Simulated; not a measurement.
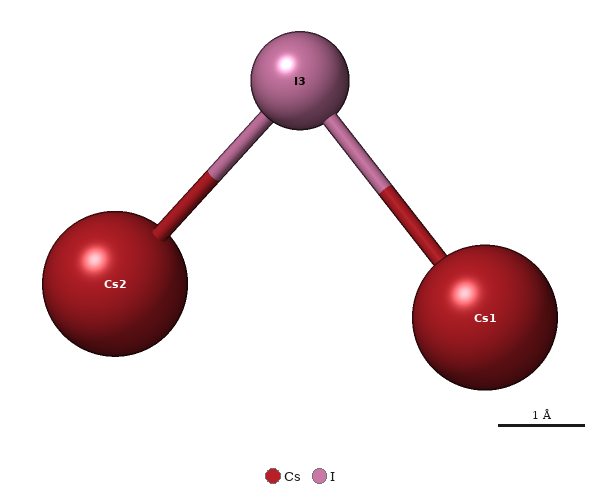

Figure 1. The structure as given in the input (ball-and-stick view, seen at a tilt; atoms are numbered from 1 in the order of the input). Sticks mark near contacts. Bond lengths as drawn: Cs–I 3.56 Å.

Run report: Cs2I (charge −1), single-point calculation

- system: Cs2I, charge −1
- method: RKS r2SCAN-D4/def2-TZVPD

The geometry comes from this level: PBE-D4/def2-TZVP.

**Input file**
```yaml
crystal:
  periodic: [false, false, false]
  atoms:
    - {symbol: Cs, position_ang: [-2.358042, 0.796881, -0.603819]}
    - {symbol: Cs, position_ang: [2.447040, 0.482914, -0.582213]}
    - {symbol: I, position_ang: [-0.088998, -1.279794, 1.186032]}
basis:
  gaussian: {orbitals: def2-TZVPD, initial_orbitals: start.molden}
total_charge: -1
hamiltonian: {xc: r2scan, dispersion: d4}
scf: {omitted_lower_state_checks: [starts]}
output: {orbitals: {seedname: orbitals}}
```

Run on 4 threads of Intel Xeon @ 2.50GHz, 15 GiB of memory available, shared host.

Run as:
```bash
dft run in.yaml --threads 4 --pin off --events-out ev --progress --plain --max-ram 3916MiB
```

**Output**
```
Functional definition: r2SCAN
  name "r2SCAN"
  cite "Furness, Kaplan, Ning, Perdew & Sun, J. Phys. Chem. Lett. 11, 8208 (2020) doi:10.1021/acs.jpclett.0c02405"
  cite "Furness, Kaplan, Ning, Perdew & Sun, J. Phys. Chem. Lett. 11, 9248 (2020) doi:10.1021/acs.jpclett.0c03077"
  parent r2scan
  parameter k0 = 0.174
  parameter k1 = 0.065
  parameter a1 = 4.9479
  exchange = r2scan_x(k0 = k0, k1 = k1, a1 = a1)
  correlation = r2scan_c
these checks for a lower state are left out or cut short: starts
1032 factors; their error is unknown
mean field evaluation 1: about -9204.8082 eV, gradient 3.9e0 eV
mean field evaluation 2: about -9204.8249 eV, gradient 4.1e-2 eV
mean field evaluation 4: about -9204.8119 eV, gradient 2.9e-4 eV
mean field evaluation 8: about -9204.8119 eV, gradient 2.6e-5 eV
mean field -9204.81191633 eV, -338.2705986797 hartree, gradient 2.6e-5 eV, S^2 0.000000; 0 other end points of the search recorded, 0 dependent functions left out
reference -9204.81192895 eV, -338.2705991434 hartree; 22, 22 occupied and 101, 101 virtual orbitals, 1032 factors
Total energy: -9204.82191451 eV, -338.2709661060 hartree
Checks for a lower state left out: starts
```

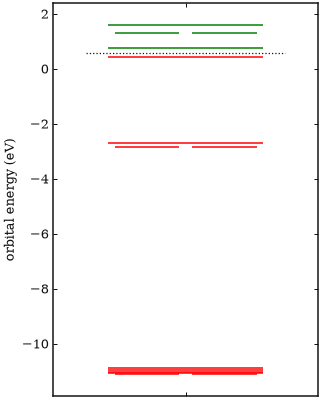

Figure 2. Orbital energies near the frontier; the dotted line parts filled from empty levels, and levels within 0.02 eV of each other stand side by side. Highest filled 0.42 eV, lowest empty 0.76 eV, 0.34 eV apart.

**Results in brief**

- outcome: converged
- total energy: −9204.8219 eV
- mean-field energy: −9204.8119 eV
- dispersion energy: −0.0100 eV
- SCF solution under orbital rotations: stable
- HOMO: 0.42 eV
- LUMO: 0.76 eV
- wall time: 3.1 s (CPU time 11 s)
- peak memory: 0.28 GiB

The highest filled orbital lies above zero: either the extra electron isn't bound at this level, or the self-interaction error of the functional lifts the level.
